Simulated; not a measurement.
# PrSn$_{3}$: what the fields show

```xyz
4
Lattice="4.6843 0.0000 0.0000 0.0000 4.6843 0.0000 0.0000 0.0000 4.6843" Properties=species:S:1:pos:R:3 pbc="T T T"
Pr    0.0000    0.0000    0.0000
Sn    2.3422    2.3422    0.0000
Sn    2.3422    0.0000    2.3422
Sn    0.0000    2.3422    2.3422
```

Space group Pm-3m; the SCF solution may not be the lowest one; no Hubbard U on the f states and no spin–orbit coupling; the program warned that a lower state may break the symmetry and an open shell was started evenly filled; spin-polarised.

All numbers below come from an electronic-structure code, Kohn-Sham DFT of a periodic cell, PBEsol, built-in PAW.

The density is the valence pseudo-density of a PAW calculation; it isn't the true density close to the nuclei.

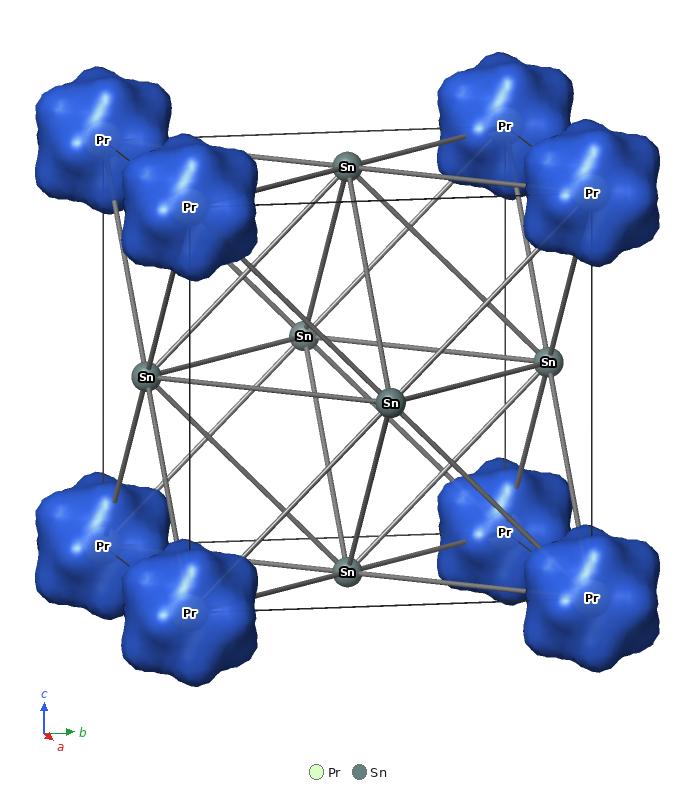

Figure 1. Isosurface of the spin density (up minus down) at +0.2 e/Å³ (blue), seen slightly off an axis. Sticks mark near contacts.

Which atoms carry the moments, and with what signs?

Answer. The spin density sits on Pr: +2.1 μB in one cell of 4 atoms: parallel moments, as they must be, since the calculation's own cell holds one magnetic site. The cell of the calculation (4 atoms) carries 2.2 μB of net spin moment.

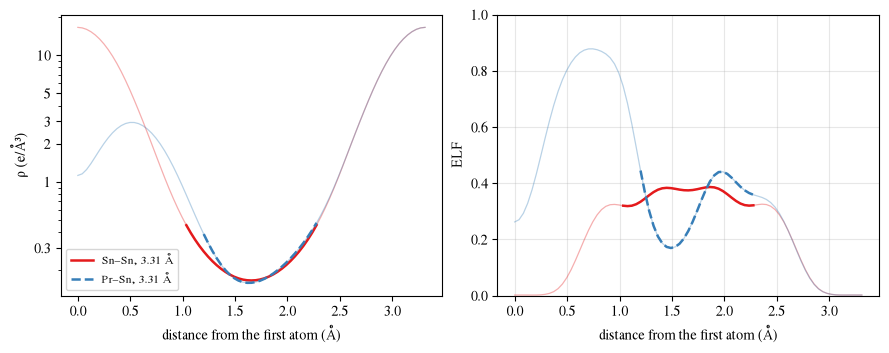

Figure 2. Valence charge density (pseudo) and ELF along straight lines between neighbouring atoms. Thin, pale parts lie inside the atomic spheres.

Compare the contacts.

Answer. Sn–Sn (3.31 Å): the density is about 0.17 e/Å³ at the midpoint; the ELF is about 0.35 at the midpoint.
Pr–Sn (3.31 Å): ρ is about 0.16 e/Å³ halfway; the ELF is about 0.25 at the midpoint: no shared electron pair shows on this line.

A run of the PBEsol single point behind this (4 atoms in its input) took 34 s (wall time) on one thread of Intel Xeon at 2.3 GHz, with a peak memory of 0.47 GiB. Launch command: `dft run input.yaml --threads 1 --pin off --max-ram 3584MiB --backend cpu --events-out ev --progress --plain --runs-dir out`. The host was shared, and the program was a development build.
